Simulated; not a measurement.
# BP (triplet): correlated methods under varied settings at distance B1–P2 = 2.843 Å

What do other methods and options give for BP (triplet) at this geometry, and how long do they take?

Program: an electronic-structure code, Gaussian basis. Level of theory: the settings change from run to run. These are calculated values, not measurements.

22 further runs of the same task are left out: 1 for a known fault of the program, 16 that didn't finish, 5 set aside as unsound or not needed. Runs told in other sessions of the task aren't counted.

## Step 1: The system

The geometry derives from a PBE0/def2-TZVP stationary point (not a proven minimum). One bond is set to the value named and the two fragments are kept rigid.

2 atoms, charge 0, spin multiplicity 3.

Atoms are counted from 1 here; the program's logs count them from 0.

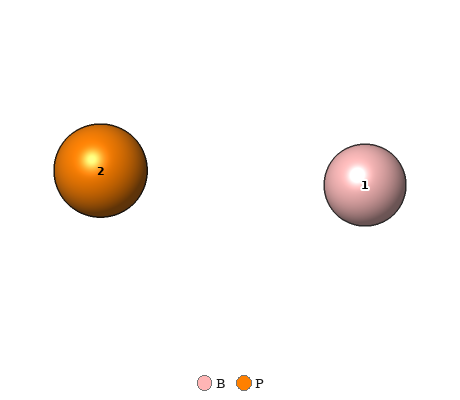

The structure; boron pink, phosphorus orange; atoms are numbered from 1 in the order of the file.

## Step 2: MRCISD+Q(4,7)/6-31G

Input file in.yaml:

```yaml
crystal:
  periodic: [false, false, false]
  atoms:
    - {symbol: B, position_ang: [0.000000, 0.000000, 0.000000]}
    - {symbol: P, position_ang: [0.000000, 0.000000, 2.843000]}
basis:
  gaussian: {orbitals: 6-31G}
magnetization: {spin_polarized: false, initial_magnetization: 2}
correlation: {method: fic_mrcisd_q, electrons: outside_noble_gas, active_space: {window: {electrons: 4, orbitals: 7}, states: [{multiplicity: 3, weights: [1, 1, 1, 1]}]}}
scf: {lower_state_search: off}
```

On the command line:

```bash
> dft run in.yaml --threads 1 --pin off --events-out ev --progress --plain --max-ram 2393MiB
```

What it wrote (excerpt; [...] marks lines left out):

```text
Functional definition: HF
  name "HF"
  cite "Fock, Z. Phys. 61, 126 (1930) doi:10.1007/BF01340294"
  parent pbe
[...]
443 factors; integrals over basis functions are off by at most 8.4e-8 eV
[...]
mean field -9936.09755673 eV, -365.1448502811 hartree, gradient 5.3e-6 eV, S^2 2.000000; 0 other end points of the search recorded, 0 dependent functions left out
reference -9936.09755673 eV, -365.1448502811 hartree; 11, 9 occupied and 11, 13 virtual orbitals, 443 factors
state -9938.32062657 eV, -365.2265465908 hartree
state -9937.75349868 eV, -365.2057050254 hartree
state -9937.74218246 eV, -365.2052891617 hartree
state -9936.41589804 eV, -365.1565491083 hartree
contracted CI cycle   1: correlation 0.00000000 eV, 0.0000000000 hartree, residual 6.93e0 eV
contracted CI cycle   2: correlation -1.50829427 eV, -0.0554287922 hartree, residual 2.21e0 eV
contracted CI cycle   3: correlation -1.70144654 eV, -0.0625270071 hartree, residual 9.35e-1 eV
contracted CI cycle   4: correlation -1.72577105 eV, -0.0634209163 hartree, residual 3.27e-1 eV
contracted CI cycle   5: correlation -1.72835772 eV, -0.0635159749 hartree, residual 1.04e-1 eV
contracted CI cycle   6: correlation -1.72863668 eV, -0.0635262263 hartree, residual 3.39e-2 eV
contracted CI cycle   7: correlation -1.72866759 eV, -0.0635273622 hartree, residual 1.14e-2 eV
contracted CI cycle   8: correlation -1.72867084 eV, -0.0635274815 hartree, residual 3.67e-3 eV
[...]
contracted CI cycle  11: correlation -1.72622619 eV, -0.0634376425 hartree, residual 6.74e-4 eV
contracted CI cycle  12: correlation -1.72622621 eV, -0.0634376430 hartree, residual 2.60e-4 eV
state -9937.74218246 eV, -365.2052891617 hartree; corrected -9939.61164613 eV, -365.2739906845 hartree
contracted CI cycle   1: correlation 0.00000000 eV, 0.0000000000 hartree, residual 7.03e0 eV
contracted CI cycle   2: correlation -1.59111624 eV, -0.0584724433 hartree, residual 2.22e0 eV
contracted CI cycle   3: correlation -1.79194297 eV, -0.0658526894 hartree, residual 9.17e-1 eV
contracted CI cycle   4: correlation -1.81681146 eV, -0.0667665896 hartree, residual 3.37e-1 eV
contracted CI cycle   5: correlation -1.82019237 eV, -0.0668908359 hartree, residual 1.13e-1 eV
contracted CI cycle   6: correlation -1.82075469 eV, -0.0669115007 hartree, residual 5.61e-2 eV
contracted CI cycle   7: correlation -1.82093004 eV, -0.0669179446 hartree, residual 3.39e-2 eV
contracted CI cycle   8: correlation -1.82098487 eV, -0.0669199595 hartree, residual 1.87e-2 eV
contracted CI cycle   9: correlation -1.82099623 eV, -0.0669203772 hartree, residual 7.60e-3 eV
contracted CI cycle  10: correlation -1.82099799 eV, -0.0669204418 hartree, residual 3.04e-3 eV
contracted CI cycle  11: correlation -1.82099838 eV, -0.0669204562 hartree, residual 1.50e-3 eV
contracted CI cycle  12: correlation -1.82099848 eV, -0.0669204598 hartree, residual 7.13e-4 eV
state -9936.41589804 eV, -365.1565491083 hartree; corrected -9938.39942379 eV, -365.2294423352 hartree
Total energy: -9939.45103046 eV, -365.2680881676 hartree
Checks for a lower state left out: stability, starts, cluster_reference, orbital_swaps, neighbouring_geometries, increment
```

Wall time 2.6 s (1 thread of Intel Xeon at 2.80GHz, shared host).

From the report: 108 determinants; active occupations (of the averaged states) 1.20, 1.10, 1.04, 0.28, 0.22, 0.16, 0.00.

## Step 3: BCCD(T) on ROHF/def2-SVPD

Input file in.yaml:

```yaml
crystal:
  periodic: [false, false, false]
  atoms:
    - {symbol: B, position_ang: [0.000000, 0.000000, 0.000000]}
    - {symbol: P, position_ang: [0.000000, 0.000000, 2.843000]}
basis:
  gaussian: {orbitals: def2-SVPD}
magnetization: {spin_polarized: false, initial_magnetization: 2}
correlation: {method: bccd_t, electrons: outside_noble_gas}
```

Same command.

What it wrote (excerpt; [...] marks lines left out):

```text
Functional definition: HF
  name "HF"
  cite "Fock, Z. Phys. 61, 126 (1930) doi:10.1007/BF01340294"
  parent pbe
[...]
414 factors; integrals over basis functions are off by at most 5.5e-4 eV
[...]
mean field -9934.06851091 eV, -365.0702842225 hartree, gradient 2.5e-6 eV, S^2 2.000000; 15 other end points of the search recorded, 0 dependent functions left out
[...]
determinant -9934.06851091 eV, -365.0702842225 hartree, with singles and doubles -9939.29910925 eV, -365.2625051660 hartree
determinant -9933.00425739 eV, -365.0311736270 hartree, with singles and doubles -9938.02901250 eV, -365.2158299714 hartree
determinant -9932.38367967 eV, -365.0083678163 hartree, with singles and doubles -9937.39098079 eV, -365.1923827384 hartree
determinant -9932.16417235 eV, -365.0003010711 hartree, with singles and doubles -9936.82802065 eV, -365.1716943350 hartree
[...]
determinant -9933.92224344 eV, -365.0649089922 hartree, with singles and doubles -9939.29748007 eV, -365.2624452949 hartree
determinant -9933.92224344 eV, -365.0649089922 hartree, with singles and doubles -9939.29869549 eV, -365.2624899608 hartree
determinant -9934.06851091 eV, -365.0702842225 hartree, with singles and doubles -9939.30130169 eV, -365.2625857367 hartree
unrestricted determinant -9934.93079764 eV, -365.1019726752 hartree, S^2 2.7758
6 core orbitals not correlated: weight in the atoms' cores, before any rotation towards them, 1.000 or more for the frozen orbitals, at most 0.000 for the correlated occupied ones
reference -9934.06851091 eV, -365.0702842225 hartree; 5, 3 occupied and 33, 35 virtual orbitals, 414 factors
second order -3.81006574 eV of doubles, -0.09279105 eV of singles
cycle   1  -5.25685278 eV  change   -2.4e-2 eV  update   2.7e-2
[...]
cycle  15  -5.26018848 eV  change    4.6e-6 eV  update   4.6e-6
perturbative correction -0.21552262 eV, -0.0079203103 hartree
Total energy: -9939.54422202 eV, -365.2715128941 hartree
```

It took 9 s on 1 thread of Intel Xeon at 2.80GHz, shared host.

From the report: correlation -5.4757 eV; largest double amplitude 0.12.

## Step 4: CCSD on ROHF/6-31G

Input file in.yaml:

```yaml
crystal:
  periodic: [false, false, false]
  atoms:
    - {symbol: B, position_ang: [0.000000, 0.000000, 0.000000]}
    - {symbol: P, position_ang: [0.000000, 0.000000, 2.843000]}
basis:
  gaussian: {orbitals: 6-31G}
magnetization: {spin_polarized: false, initial_magnetization: 2}
correlation: {method: ccsd, electrons: outside_noble_gas}
accuracy: high
```

The command is unchanged.

What it wrote (excerpt; [...] marks lines left out):

```text
Functional definition: HF
  name "HF"
  cite "Fock, Z. Phys. 61, 126 (1930) doi:10.1007/BF01340294"
  parent pbe
[...]
446 factors; integrals over basis functions are off by at most 3.6e-9 eV
[...]
mean field -9937.04120269 eV, -365.1795286303 hartree, gradient 3.8e-8 eV, S^2 2.000000; 21 other end points of the search recorded, 0 dependent functions left out
[...]
determinant -9937.04120269 eV, -365.1795286303 hartree, with singles and doubles -9940.03145754 eV, -365.2894184692 hartree
determinant -9936.09755674 eV, -365.1448502813 hartree, with singles and doubles -9938.85022783 eV, -365.2460090782 hartree
determinant -9935.38679016 eV, -365.1187300913 hartree, with singles and doubles -9937.66357823 eV, -365.2024005097 hartree
determinant -9935.22641649 eV, -365.1128364675 hartree, with singles and doubles -9937.38691738 eV, -365.1922334111 hartree
[...]
determinant -9936.90461840 eV, -365.1745092503 hartree, with singles and doubles -9940.03215282 eV, -365.2894440203 hartree
determinant -9936.90461840 eV, -365.1745092503 hartree, with singles and doubles -9940.03264116 eV, -365.2894619664 hartree
determinant -9937.04120269 eV, -365.1795286303 hartree, with singles and doubles -9940.03118625 eV, -365.2894084996 hartree
unrestricted determinant -9937.88530547 eV, -365.2105488355 hartree, S^2 2.6830
6 core orbitals not correlated: weight in the atoms' cores, before any rotation towards them, 1.000 or more for the frozen orbitals, at most 0.000 for the correlated occupied ones
reference -9937.04120269 eV, -365.1795286303 hartree; 5, 3 occupied and 11, 13 virtual orbitals, 446 factors
second order -1.86370303 eV of doubles, -0.03059412 eV of singles
cycle   1  -2.98998748 eV  change   -3.9e-6 eV  update   4.3e-6
[...]
cycle  19  -2.98998760 eV  change   3.2e-10 eV  update  9.8e-10
Total energy: -9940.03119028 eV, -365.2894086478 hartree
```

It took 7 s on 1 thread of Intel Xeon at 2.80GHz, shared host.

From the report: correlation -2.9900 eV; T1 0.056; largest double amplitude 0.25.

## Step 5: CCSD(T) on ROHF/aug-cc-pVDZ

Input file in.yaml:

```yaml
crystal:
  periodic: [false, false, false]
  atoms:
    - {symbol: B, position_ang: [0.000000, 0.000000, 0.000000]}
    - {symbol: P, position_ang: [0.000000, 0.000000, 2.843000]}
basis:
  gaussian: {orbitals: aug-cc-pVDZ}
magnetization: {spin_polarized: false, initial_magnetization: 2}
correlation: {method: ccsd_t, electrons: valence}
output: {forces: true}
```

The command is unchanged.

What it wrote (excerpt; [...] marks lines left out):

```text
Functional definition: HF
  name "HF"
  cite "Fock, Z. Phys. 61, 126 (1930) doi:10.1007/BF01340294"
  parent pbe
[...]
510 factors; integrals over basis functions are off by at most 6.6e-4 eV
[...]
mean field -9937.94802723 eV, -365.2128538177 hartree, gradient 3.7e-6 eV, S^2 2.000000; 13 other end points of the search recorded, 0 dependent functions left out
[...]
determinant -9937.94802723 eV, -365.2128538177 hartree, with singles and doubles -9943.19603862 eV, -365.4057146790 hartree
determinant -9936.93271744 eV, -365.1755418711 hartree, with singles and doubles -9942.00515298 eV, -365.3619504389 hartree
determinant -9936.25510758 eV, -365.1506401681 hartree, with singles and doubles -9941.39489336 eV, -365.3395238116 hartree
determinant -9936.02008242 eV, -365.1420031527 hartree, with singles and doubles -9940.70740942 eV, -365.3142592426 hartree
[...]
determinant -9937.94802723 eV, -365.2128538177 hartree, with singles and doubles -9943.17266288 eV, -365.4048556362 hartree
unrestricted determinant -9938.76149774 eV, -365.2427483074 hartree, S^2 2.7071
6 core orbitals not correlated: weight in the atoms' cores, before any rotation towards them, 1.000 or more for the frozen orbitals, at most 0.000 for the correlated occupied ones
reference -9937.94802723 eV, -365.2128538177 hartree; 5, 3 occupied and 39, 41 virtual orbitals, 510 factors
second order -3.83672619 eV of doubles, -0.08989835 eV of singles
cycle   1  -5.22463423 eV  change    1.4e-6 eV  update   3.6e-6
[...]
cycle   5  -5.22462994 eV  change    1.8e-8 eV  update   3.4e-7
perturbative correction -0.25135513 eV, -0.0092371305 hartree
[...]
Total energy: -9943.42401230 eV, -365.4140925571 hartree
Atom 0 at     0.000000     0.000000     0.000000 Å, force     0.000000     0.000000     1.440798 eV/Å
Atom 1 at     0.000000     0.000000     2.843000 Å, force    -0.000000    -0.000000    -1.440798 eV/Å
Dipole moment:    -0.000000    -0.000000    -0.236854 e Å
```

Wall time 14 s (1 thread of Intel Xeon at 2.80GHz, shared host).

From the report: correlation -5.4760 eV; T1 0.056; largest double amplitude 0.11.

## Step 6: All runs side by side

Where basis and cores are those of an earlier FCI/6-31G run (-9940.1442 eV), and the records show the same count of frozen orbitals and kind of state, the miss against it is given; a blank cell means that this couldn't be shown.

| level | correlated | functions | energy (eV) | from FCI (meV) | time |
| --- | --- | --- | --- | --- | --- |
| MRCISD+Q(4,7)/6-31G (mean of several states) | outside noble gas | 22 | -9939.4510 |  | 2.6 s |
| BCCD(T) on ROHF/def2-SVPD | outside noble gas | 44 | -9939.5442 |  | 9 s |
| CCSD on ROHF/6-31G | outside noble gas | 22 | -9940.0312 | 113.0 | 7 s |
| CCSD(T) on ROHF/aug-cc-pVDZ | valence | 50 | -9943.4240 |  | 14 s |

## Step 7: Summary of results

| quantity | value |
| --- | --- |
| runs | 4 |
| quickest | MRCISD+Q(4,7)/6-31G (mean of several states), 2.6 s |
| slowest | CCSD(T) on ROHF/aug-cc-pVDZ, 14 s |

What this shows: Total energies in different bases, with other cores or another treatment of relativity can't be set against each other. CCSD(T) on ROHF/aug-cc-pVDZ took 5 times as long as MRCISD+Q(4,7)/6-31G (mean of several states); the jobs differ in more than the method.
